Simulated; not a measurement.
**Preparing HfO2 (P2_1/c) as a host crystal**

Aim: the runs on the perfect crystal HfO2 (P2_1/c) that a defect calculation needs first.

Calculated with an electronic-structure code; plane-wave PAW DFT, PBEsol; relaxation of the host's cell and atoms; PAW set soft_1, in the first sound run; inputs show where later runs differ.

## (1) Set-up

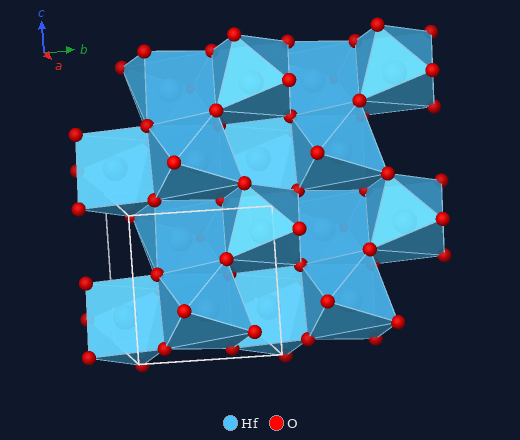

The starting structure, seen slightly off an axis (hafnium blue, oxygen red). 1×2×2 cells are drawn. Some periodic images of atoms are drawn too.

## (2) Host cell relaxation

Lattice and positions are set free, within the symmetry that the program keeps.

File cell/input.yaml:

```yaml
crystal:
  lattice:
    - [5.094175, 0.0, 0.0]
    - [0.0, 5.1506447, 0.0]
    - [-0.876169, 0.0, 5.2029535]
  atoms:
    - { symbol: Hf, position: [0.27613578, 0.45806468, 0.70790733] }
    - { symbol: Hf, position: [0.72386422, 0.95806468, 0.79209267] }
    - { symbol: Hf, position: [0.72386422, 0.54193532, 0.29209267] }
    - { symbol: Hf, position: [0.27613578, 0.04193532, 0.20790733] }
    - { symbol: O, position: [0.44799782, 0.74252595, 0.97857799] }
    - { symbol: O, position: [0.55200218, 0.24252595, 0.52142201] }
    - { symbol: O, position: [0.55200218, 0.25747405, 0.02142201] }
    - { symbol: O, position: [0.44799782, 0.75747405, 0.47857799] }
    - { symbol: O, position: [0.06836078, 0.33075888, 0.34625278] }
    - { symbol: O, position: [0.93163922, 0.83075888, 0.15374722] }
    - { symbol: O, position: [0.93163922, 0.66924112, 0.65374722] }
    - { symbol: O, position: [0.06836078, 0.16924112, 0.84625278] }
basis:
  ecutwfc: 420
  xc_grid: 2
hamiltonian:
  xc: pbesol
  pseudopotentials: { kind: paw, paw: { folder: soft_1 }, xc_functional: pbe }
kpoints:
  mp_grid: { grid: [6, 6, 6] }
scf:
  occupations: { method: fixed }
  max_iter: 100
relax:
  f_tol: 0.005
  max_steps: 60
  cell: {}
output:
  forces: true
  stress: true
checkpoint:
  write: "../cell.run"
  compress: false
  write_wavefunctions: false
  write_every: 100000
```

Run with:

```
$ dft run input.yaml --threads 32 --pin off --max-ram 84787MiB --backend cpu --events-out ev --progress --plain --runs-dir out
```

Numbers of over 12 decimals in the logs are rounded to 6 here.

Output:

```text
[... repeated set-up lines and file paths are left out, and long positions are rounded to six places ...]
Engine: dft, aarch64-unknown-linux-gnu
Pseudopotentials: kind: paw
Pseudopotential: Hf, paw, valence charge 26, recommended cutoff 420 eV (normal), soft_1/Hf.paw
Pseudopotential: O, paw, valence charge 6, recommended cutoff 420 eV (normal), soft_1/O.paw
Functional definition: PBEsol
  exchange = pbesol_x
  correlation = pbesol_c
Crystal: 12 atoms, lattice volume = 136.517 Å³
Basis set: ecut = 420 eV, 2677 PW (Γ), exchange–correlation on 72×72×72 points (8 copies of the dense FFT grid, shifted against one another)
Bands: 92, of which v1, the nominal top of the filled ones, is band 76 counted from 1 (75 counted from 0)
Symmetry: 4 space group operations
Space group: P21/c (ITA 14), of the structure as read, at distance tolerance 5.1e-5 Å
k-points: 80 of 216
Non-local potential: Hf, projectors of the file, l = 0: 3, l = 1: 2, l = 2: 2, l = 3: 3
Non-local potential: O, projectors of the file, l = 0: 2, l = 1: 2, l = 2: 1
PAW form: soft (Blöchl's): semilocal exchange-correlation on the pseudo side does not see the compensation charge
PAW frozen core: Hf, regenerated for the run's functional, and the local potential with it (the file was generated under x = pbe(κ = 0.804, μ = 0.219515), c = pbe(β = 0.066725))
PAW frozen core: O, regenerated for the run's functional, and the local potential with it (the file was generated under x = pbe(κ = 0.804, μ = 0.219515), c = pbe(β = 0.066725))
PAW one-centre angular grid: Hf, 590 points (default); XC on 64 Gauss nodes
PAW one-centre angular grid: O, 110 points (default); XC on 64 Gauss nodes
Initial density: superposition of atomic densities (chi_scale 0.1, normalization cell, long waves kept (reshape's long-wave potential 0.02 eV rms))
Initial wavefunctions: pseudopotential atomic-orbital guess
Functional: x = pbesol(κ = 0.804, μ = 0.123457), c = pbesol(β = 0.046)
SCF iter   1: F=—  HF=-66907.276322 eV  |Δ(HF+E_count)|=         —  Δρ=9.31e-2  dr2=9.67e0  Hψ=20105
preconditioner: auto → Resta (q_TF=auto, 2.778 Å⁻¹)  ε∞=4.9  [insulator: Δε(μ)=3.037 eV  Ē_g=19.248 eV  n_scr=48 (ndim 8)  ℏωp=38.1 eV  f_vac=0.007  ε∞_Penn≈4.9]
SCF iter   2: F=—  HF=-66905.037303 eV  |Δ(HF+E_count)|=    2.24e0  Δρ=4.19e-2  dr2=2.25e0  Hψ=14446
[...]
SCF iter  11: F=-66904.250994 eV  HF=-66904.250994 eV  |Δ(HF+E_count)|=   1.63e-7  Δρ=3.42e-6  dr2=1.66e-8  Hψ=30154
SCF 1 converged in 11 iterations: F = -66904.250994 eV  dr2 = 1.66e-8
  greatest PAW one-centre occupation: 0.999 electrons in one spin orbital (limit 2), on the Hf atom at site 2 (counted from 0), in its partial waves of l = 3
relax step   1: F+E_penalty+E_count = -66904.25099370 eV  Δ(F+E_penalty+E_count) = +0.000e0 eV  max|allowed force component| = 1.530e-1 eV/Å  Δτ_max = 0.0000 Å  P = +1.784 GPa  Ω = 136.517 Å³  (11 SCF iters, dr2 threshold 1.00e-7 eV, accepted)
[... the SCF cycles and remarks between the steps are left out from here to the last step ...]
relax step   2: F+E_penalty+E_count = -66904.25417460 eV  Δ(F+E_penalty+E_count) = -3.181e-3 eV  max|allowed force component| = 4.125e-2 eV/Å  Δτ_max = 0.0070 Å  P = -0.336 GPa  Ω = 137.526 Å³  energy of the carried Pulay correction = -3.512e-3 eV  (7 SCF iters, dr2 threshold 1.20e-6 eV, accepted)
relax step   3: F+E_penalty+E_count = -66904.25546794 eV  Δ(F+E_penalty+E_count) = -1.293e-3 eV  max|allowed force component| = 1.814e-2 eV/Å  Δτ_max = 0.0037 Å  P = -0.118 GPa  Ω = 137.425 Å³  energy of the carried Pulay correction = -3.160e-3 eV  (5 SCF iters, dr2 threshold 5.72e-7 eV, accepted)
relax step   4: F+E_penalty+E_count = -66904.25729885 eV  Δ(F+E_penalty+E_count) = -1.831e-3 eV  max|allowed force component| = 2.235e-2 eV/Å  Δτ_max = 0.0251 Å  P = -0.033 GPa  Ω = 137.240 Å³  energy of the carried Pulay correction = -2.517e-3 eV  (7 SCF iters, dr2 threshold 1.23e-7 eV, accepted)
relax step   5: F+E_penalty+E_count = -66904.25800261 eV  Δ(F+E_penalty+E_count) = -7.038e-4 eV  max|allowed force component| = 1.420e-2 eV/Å  Δτ_max = 0.0217 Å  P = -0.077 GPa  Ω = 137.121 Å³  energy of the carried Pulay correction = -2.105e-3 eV  (7 SCF iters, dr2 threshold 3.12e-8 eV, accepted)
relax step   6: F+E_penalty+E_count = -66904.25822769 eV  Δ(F+E_penalty+E_count) = -2.251e-4 eV  max|allowed force component| = 1.887e-3 eV/Å  Δτ_max = 0.0060 Å  P = +0.002 GPa  Ω = 137.124 Å³  energy of the carried Pulay correction = -2.117e-3 eV  (5 SCF iters, dr2 threshold 1.80e-7 eV, accepted)
[...]
iter 1 solved again at ethr=2.67e-8 eV; its pass at ethr=3.10e-3 eV (dr2=4.06e-5 eV) is discarded
SCF iter   1: F=—  HF=-66904.260320 eV  |Δ(HF+E_count)|=         —  Δρ=1.44e-4  dr2=9.45e-7  Hψ=44716
[...]
SCF iter   2: F=—  HF=-66904.260391 eV  |Δ(HF+E_count)|=   7.10e-5  Δρ=7.32e-5  dr2=2.96e-7  Hψ=12633
SCF iter   3: F=—  HF=-66904.260422 eV  |Δ(HF+E_count)|=   3.12e-5  Δρ=1.19e-5  dr2=4.74e-8  Hψ=10939
SCF iter   4: F=—  HF=-66904.260422 eV  |Δ(HF+E_count)|=   5.17e-7  Δρ=1.94e-6  dr2=3.22e-9  Hψ=11533
SCF iter   5: F=—  HF=-66904.260422 eV  |Δ(HF+E_count)|=   1.25e-8  Δρ=8.92e-7  dr2=1.12e-9  Hψ=12921
SCF iter   6: F=—  HF=-66904.260422 eV  |Δ(HF+E_count)|=   1.11e-9  Δρ=4.12e-7  dr2=1.80e-10  Hψ=8510
SCF iter   7: F=-66904.260422 eV  HF=-66904.260422 eV  |Δ(HF+E_count)|=  3.20e-10  Δρ=1.52e-7  dr2=1.99e-11  Hψ=28197
SCF 7 converged in 7 iterations: F = -66904.260422 eV  dr2 = 1.99e-11
relax step   7: F+E_penalty+E_count = -66904.26042248 eV  Δ(F+E_penalty+E_count) = -2.195e-3 eV  max|allowed force component| = 2.017e-3 eV/Å  Δτ_max = 0.0000 Å  P = +0.032 GPa  Ω = 137.124 Å³  stress off target by 4.59e-2 GPa  SCF on the basis re-selected at this cell (its energy is not comparable with the rows above)  (7 SCF iters)
basis re-selected at this cell: Δ(F+E_penalty+E_count) = -2.195e-3 eV, ΔP = +0.030 GPa vs the last step (what re-selecting the basis moved, of the pressure what is left beyond the Pulay correction that the steps carried, after the strain that the cell walked [...]
SCF converged after 7 iterations
Free energy (F): -66904.260422 eV
Harris-Foulkes:  -66904.260422 eV  (|F-HF|=1.46e-11)
Internal energy: -66904.260422 eV  (E = F + TS)
E sigma→0 (E₀):  -66904.260422 eV
Fermi energy:    12.995814 eV
--- Per-component energies (eV) ---
  E_band       = -157.874554
  E_kinetic    = 2971.047470
  E_local      = -29481.912859  (includes V_loc(G=0)·N_el)
  E_nonlocal   = 705.731295
  E_hartree    = 14002.749980
  E_xc         = -1623.480972
  E_vxc        = -1743.989866  (∫ρ·V_xc dr)
  E_paw        = -31573.299689  (= ΣΔE_a)
  E_vpaw       = -614.256730  (= ΣTr[D̂ρ^β])
  E_aug_tail   = 0.006528  (compensation charges beyond the density's cutoff)
  E_ewald      = -21910.388703
  E_core_change = 5.286528  (= ΣΔE_core)
  E_smearing   = -0.000000  (= −TS)
  E_closure    = 0.000000  (closes the sum)
  Σ components = -66904.260422   (vs F -66904.260422, Δ=0.00e0)
--- Forces (eV/Å), atoms counted from 1 ---
  atom   1  Hf     0.00005037     0.00201716    -0.00041454
  atom   2  Hf    -0.00005037     0.00201716     0.00041454
  atom   3  Hf    -0.00005037    -0.00201716     0.00041454
  atom   4  Hf     0.00005037    -0.00201716    -0.00041454
  atom   5  O     -0.00093199     0.00022861     0.00002958
  atom   6  O      0.00093199     0.00022861    -0.00002958
  [... 6 more lines of this table ...]
  max |Σ_I F_I| component: 0.00e0 eV/Å
--- Stress (GPa, compression-positive) ---
        0.027246       0.000000      -0.005409
        0.000000       0.045878       0.000000
       -0.005409       0.000000       0.022463
  P = ⅓ Tr σ = 0.0319 GPa (0.319 kbar)
--- Relaxed structure (6 steps of the walk, 6 accepted, 1 SCFs on fresh bases) ---
  F+E_penalty+E_count = -66904.26042248 eV   max|allowed force component| = 2.017e-3 eV/Å   (the final SCF, on the basis selected at the relaxed cell)
  cell:  # Å, volume = 137.1243 Å³
    - [5.096062, 0.0, -0.00164836]
    - [0.0, 5.177531, 0.0]
    - [-0.878177, 0.0, 5.197337]
  atoms:
    - { symbol: Hf, position: [0.277155, 0.457022, 0.708187] }
    - { symbol: Hf, position: [0.722845, 0.957022, 0.791813] }
    - { symbol: Hf, position: [0.722845, 0.542978, 0.291813] }
    - { symbol: Hf, position: [0.277155, 0.042978, 0.208187] }
    - { symbol: O, position: [0.447132, 0.741797, 0.980022] }
    - { symbol: O, position: [0.552868, 0.241797, 0.519978] }
  [... 6 more lines of this table ...]
```

It took 18 s on 32 threads of Arm Neoverse V2, shared host; peak memory 2.2 GiB; 7.5 min of CPU time.

Relaxation path:

```csv
step,energy less that of the first step (eV),largest force component (eV/Å),pressure (GPa),volume (Å³)
1,0.0000,0.1530,1.78,136.52
2,-0.0032,0.0412,-0.34,137.53
3,-0.0045,0.0181,-0.12,137.42
4,-0.0063,0.0223,-0.03,137.24
5,-0.0070,0.0142,-0.08,137.12
6,-0.0072,0.0019,0.00,137.12
7*,-0.0094,0.0020,0.03,137.12
```

Relaxation steps marked * repeat the geometry before them on a plane-wave basis chosen anew for their cell, so energy and pressure can jump there.

Forces are held to the 4 operations that the run works with; a distortion that breaks them can't arise in this run.

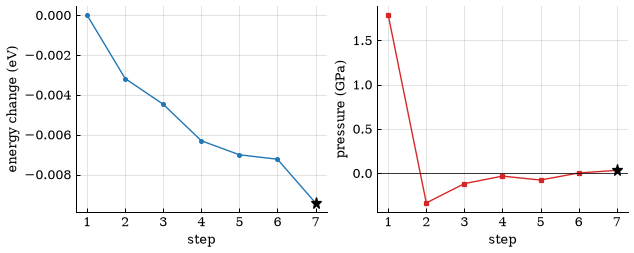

Energy and pressure along the relaxation. Stars mark steps on a basis chosen anew.

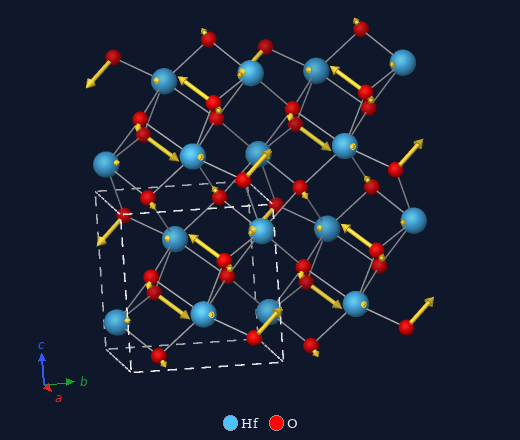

Displacements in the relaxation, exaggerated, measured against the changing cell; the longest in the cell stands for 0.05 Å. 1×2×2 cells are drawn.

```csv
cell as run,before,after,change
a (Å),5.094,5.096,+0.0 %
b (Å),5.151,5.178,+0.5 %
c (Å),5.276,5.271,-0.1 %
β (°),99.56,99.61,+0.1 %
volume (Å³/atom),11.38,11.43,+0.4 %
```

The atoms that moved most (Å, as changes of fractional coordinates times the final cell):

```csv
atom,dx,dy,dz,length
O10,-0.020,0.035,0.028,0.049
O11,-0.020,-0.035,0.028,0.049
O9,0.020,0.035,-0.028,0.049
O12,0.020,-0.035,-0.028,0.049
O8,-0.006,0.004,0.007,0.010
O5,-0.006,-0.004,0.007,0.010
O7,0.006,0.004,-0.007,0.010
O6,0.006,-0.004,-0.007,0.010
```

This step gave:

* pressure: 0.03186 GPa

The relaxation ends with a largest force component of 0.0020 eV/Å and a pressure of 0.03 GPa.

## (3) Dielectric tensors of the host

The response to a uniform electric field gives the electronic dielectric tensor.

This step: plane-wave PAW DFPT, PBEsol; dielectric tensors, Born charges and zone-centre modes of the host; PAW set soft_1.

File eps/input.yaml:

```yaml
crystal:
  lattice:
    - [5.0960620715, 0.0, -0.0016483557]
    - [0.0, 5.1775305436, 0.0]
    - [-0.8781771194, 0.0, 5.1973371285]
  atoms:
    - { symbol: Hf, position: [0.2771546276, 0.4570220761, 0.7081870593] }
    - { symbol: Hf, position: [0.7228453724, 0.9570220761, 0.7918129407] }
    - { symbol: Hf, position: [0.7228453724, 0.5429779239, 0.2918129407] }
    - { symbol: Hf, position: [0.2771546276, 0.0429779239, 0.2081870593] }
    - { symbol: O, position: [0.447131741, 0.7417965992, 0.9800218393] }
    - { symbol: O, position: [0.552868259, 0.2417965992, 0.5199781607] }
    - { symbol: O, position: [0.552868259, 0.2582034008, 0.0199781607] }
    - { symbol: O, position: [0.447131741, 0.7582034008, 0.4800218393] }
    - { symbol: O, position: [0.0712950624, 0.3374659056, 0.3407824343] }
    - { symbol: O, position: [0.9287049376, 0.8374659056, 0.1592175657] }
    - { symbol: O, position: [0.9287049376, 0.6625340944, 0.6592175657] }
    - { symbol: O, position: [0.0712950624, 0.1625340944, 0.8407824343] }
basis:
  ecutwfc: 420
hamiltonian:
  xc: pbesol
  pseudopotentials: { kind: paw, paw: { folder: soft_1 }, xc_functional: pbe }
kpoints:
  mp_grid: { grid: [5, 5, 5] }
scf:
  occupations: { method: fixed }
  max_iter: 100
phonons:
  method: dfpt
  dielectric: true
  rigid_motions: translations
```

Output:

```text
[...]
Crystal: 12 atoms, lattice volume = 137.124 Å³
Basis set: ecut = 420 eV, 2689 PW (Γ), exchange–correlation on 72×72×72 points (8 copies of the dense FFT grid, shifted against one another)
Bands: 92, of which v1, the nominal top of the filled ones, is band 76 counted from 1 (75 counted from 0)
Symmetry: 4 space group operations
k-points: 63 of 125 (irreducible under 1 space group operation, time reversal used)
[...]
SCF iter   1: F=—  HF=-66907.278318 eV  |Δ(HF+E_count)|=         —  Δρ=9.33e-2  dr2=9.75e0  Hψ=16207
[...]
SCF iter   2: F=—  HF=-66905.030894 eV  |Δ(HF+E_count)|=    2.25e0  Δρ=4.16e-2  dr2=2.23e0  Hψ=11585
[...]
SCF iter  15: F=-66904.260385 eV  HF=-66904.260385 eV  |Δ(HF+E_count)|=  1.46e-11  Δρ=7.68e-8  dr2=6.46e-12  Hψ=32998
SCF 1 converged in 15 iterations: F = -66904.260385 eV  dr2 = 6.46e-12
[...]
NSCF: frozen V_eff on 9 k-points
DFPT response loops at Γ: preconditioner auto → Resta (q_TF=auto, 2.776 Å⁻¹)  ε∞=3.9 (no band partly filled); β = 1.00, the filter's whole step (`scf.mixing.beta` (0.50) is not read by the response loops at its default; [...]
── the response to a field inside a basis, on 6×6×6 k-points: an SCF that follows is theirs, and a resumed run solves both again ──
Bands: 77, of which v1, the nominal top of the filled ones, is band 76 counted from 1 (75 counted from 0)
k-points: 54 of 216
[...]
Eigensolver: Dense (54 Hₖ)
SCF iter   1: F=—  HF=-66903.978605 eV  |Δ(HF+E_count)|=         —  Δρ=5.73e-4  dr2=1.10e-4
[...]
SCF iter   5: F=-66903.978636 eV  HF=-66903.978636 eV  |Δ(HF+E_count)|=   2.36e-7  Δρ=9.53e-6  dr2=8.54e-8
SCF 1 converged in 5 iterations: F = -66903.978636 eV  dr2 = 8.54e-8
[...]
SCF converged after 15 iterations
[...]
246.25      1             0.2715
        249.50      1             0.0000
        249.86      1            16.8963
        309.66      1            63.3043
        324.39      1             0.0000
        325.38      1             0.0000
        331.22      1            26.1863
        343.08      1            36.8957
        376.31      1             0.0000
        385.35      1            42.3848
        390.98      1             0.0000
        400.53      1            28.4732
        482.18      1             0.0000
        489.64      1            13.4309
        500.51      1             0.0000
        501.82      1            19.8667
        537.93      1             0.0000
        557.07      1             0.0000
        591.46      1            13.4932
        617.07      1             0.0000
        641.22      1             0.0456
        651.68      1             0.0000
        718.58      1            15.6007
        755.51      1             0.0000
  optical modes at Γ + LO–TO along q̂ = [1.0000, 0.0000, 0.0000]:
      ω (cm⁻¹)  modes    IR ((D/Å)²/amu)
        116.31      1             0.0000
        126.95      1             0.0000
        129.57      1             0.0373
        130.17      1             0.0000
        143.74      1             0.0000
        162.96      1             0.0000
        179.02      1             0.8567
        238.21      1             0.0000
        244.96      1             5.4523
        246.95      1             1.3761
        249.50      1             0.0000
        249.86      1            16.8963
        324.39      1             0.0000
        325.38      1             0.0000
        331.04      1            22.1609
        343.08      1            36.8957
[...]
optical modes at Γ + LO–TO along q̂ = [0.0000, 1.0000, 0.0000]:
      ω (cm⁻¹)  modes    IR ((D/Å)²/amu)
[...]
optical modes at Γ + LO–TO along q̂ = [0.0000, 0.0000, 1.0000]:
      ω (cm⁻¹)  modes    IR ((D/Å)²/amu)
[...]
489.64      1            13.4309
        495.90      1            19.6809
        500.51      1             0.0000
        537.93      1             0.0000
        557.07      1             0.0000
        591.46      1            13.4932
        617.07      1             0.0000
        632.38      1            77.0506
        641.22      1             0.0456
        651.68      1             0.0000
        720.98      1            18.0888
        755.51      1             0.0000
```

Run time: 88 s. Hardware: 32 threads; peak memory 4.9 GiB.

Electronic dielectric tensor:

```
5.04 0.00 0.14
0.00 5.07 0.00
0.14 0.00 4.75
```

Static dielectric tensor:

```
20.65  0.00  1.35
 0.00 18.84  0.00
 1.35  0.00 15.26
```

The principal values of the electronic dielectric tensor are 4.69, 5.07 and 5.10. The principal values of the static dielectric tensor are 14.94, 18.84 and 20.97.

[end of part 1 of 2]

[Logs are printed without paths, hosts, clocks, repeated set-up lines and the standing remarks that a program may print on its own settings, such as how far it seeks lower states.]

[Hosts, paths, dates, database ids (printed as entryN), source tags and the programs' standing remarks are cut or masked in the printed files.]

[Runs of the host that timed out are not shown.]

[For some hosts the program warned that the k-mesh of the response run may be too coarse for force constants and the static dielectric constant; such warnings are not always shown.]
